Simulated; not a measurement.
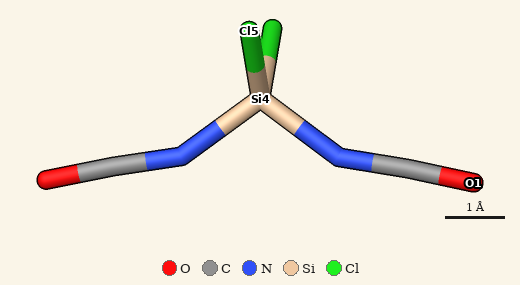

The input geometry (stick view, seen at a tilt; atoms are numbered from 1 in the order of the input). Bond lengths as drawn: Cl–Si 2.03 Å, C–N 1.20 Å, C–O 1.16 Å and N–Si 1.68 Å.

# Run report: C2Cl2N2O2Si, single-point calculation

The run: single-point calculation of C2Cl2N2O2Si. Method and program: RKS B3LYP/aug-cc-pVTZ.

The geometry comes from this level: PBE0-D4/def2-TZVP. Figures and captions count atoms from 1; the log counts them from 0 in places.

**Input file**
```yaml
crystal:
  periodic: [false, false, false]
  atoms:
    - {symbol: O, position_ang: [-1.642595, 0.706645, -3.324146]}
    - {symbol: C, position_ang: [-1.136320, 0.453667, -2.313656]}
    - {symbol: N, position_ang: [-0.609764, 0.135026, -1.284139]}
    - {symbol: Si, position_ang: [0.028193, 0.476120, 0.233691]}
    - {symbol: Cl, position_ang: [1.553403, 1.799237, 0.066099]}
    - {symbol: Cl, position_ang: [-1.404638, 1.265479, 1.428995]}
    - {symbol: N, position_ang: [0.587709, -0.971000, 0.881728]}
    - {symbol: C, position_ang: [1.108324, -1.619462, 1.746115]}
    - {symbol: O, position_ang: [1.604188, -2.292013, 2.548114]}
basis:
  gaussian: {orbitals: aug-cc-pVTZ}
hamiltonian: {xc: {name: B3LYP}}
output: {forces: true}
```

Run on 4 threads of Arm Neoverse V2, 23 GiB of memory available, shared host.

Launched with:
```bash
dft run in.yaml --threads 4 --pin off --events-out ev --progress --plain --max-ram 11315MiB
```

**What the program printed**
```
Functional definition: B3LYP
  name "B3LYP"
  cite "Stephens, Devlin, Chabalowski & Frisch, J. Phys. Chem. 98, 11623 (1994) doi:10.1021/j100096a001"
  cite "Becke, Phys. Rev. A 38, 3098 (1988) doi:10.1103/PhysRevA.38.3098"
  cite "Lee, Yang & Parr, Phys. Rev. B 37, 785 (1988) doi:10.1103/PhysRevB.37.785"
  cite "Vosko, Wilk & Nusair, Can. J. Phys. 58, 1200 (1980) doi:10.1139/p80-159"
  parameter a0 = 0.2
  parameter ax = 0.72
  parameter ac = 0.81
  exchange = (1 - a0 - ax)*slater_x + ax*b88_x + a0*exact_x
  correlation = (1 - ac)*vwn_rpa_c + ac*lyp_c
2312 factors; their error is unknown
mean field evaluation 1: about -42069.1962 eV, gradient 8.9e1 eV
mean field evaluation 2: about -42054.8306 eV, gradient 1.2e2 eV
mean field evaluation 4: about -42081.8562 eV, gradient 1.2e1 eV
mean field evaluation 8: about -42082.1120 eV, gradient 1.7e-1 eV
mean field evaluation 16: about -42082.1471 eV, gradient 4.9e-4 eV
mean field -42082.14709526 eV, -1546.4903814469 hartree, gradient 6.4e-5 eV, S^2 0.000000; 0 other end points of the search recorded, 0 dependent functions left out
the calculation of the forces begins
reference -42082.14747690 eV, -1546.4903954719 hartree; 45, 45 occupied and 381, 381 virtual orbitals, 2312 factors
Total energy: -42082.14747690 eV, -1546.4903954719 hartree
Atom 0 at    -1.642595     0.706645    -3.324146 Å, force    -0.202415     0.097911    -0.402750 eV/Å
Atom 1 at    -1.136320     0.453667    -2.313656 Å, force     0.132543    -0.081107     0.255347 eV/Å
Atom 2 at    -0.609764     0.135026    -1.284139 Å, force    -0.089579    -0.081301    -0.224071 eV/Å
Atom 3 at     0.028193     0.476120     0.233691 Å, force    -0.006005    -0.119638    -0.057553 eV/Å
Atom 4 at     1.553403     1.799237     0.066099 Å, force     0.385044     0.331077    -0.043838 eV/Å
Atom 5 at    -1.404638     1.265479     1.428995 Å, force    -0.361297     0.195643     0.299633 eV/Å
Atom 6 at     0.587709    -0.971000     0.881728 Å, force     0.074379    -0.232701     0.072390 eV/Å
Atom 7 at     1.108324    -1.619462     1.746115 Å, force    -0.128779     0.160188    -0.217140 eV/Å
Atom 8 at     1.604188    -2.292013     2.548114 Å, force     0.196110    -0.270075     0.317982 eV/Å
Dipole moment:     0.001400     0.047601     0.023515 e Å
```

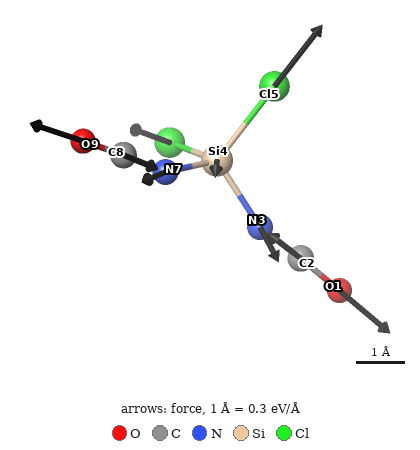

Forces on the atoms as black arrows (ball-and-stick view, seen at a tilt; atoms are numbered from 1 in the order of the input). The largest act on Cl5, Cl6 (0.51 eV/Å); O1, O9 (0.46 eV/Å); C2, C8 (0.30 eV/Å); N3, N7 (0.25 eV/Å). The geometry is not a stationary point of this energy.

**Results in brief**

- outcome: converged
- total energy: −42082.1475 eV
- SCF solution under orbital rotations: stable
- largest force (length of the vector): 0.510 eV/Å
- dipole moment: 0.26 D
- wall time: 23 s (CPU time 88 s)
- peak memory: 2.8 GiB
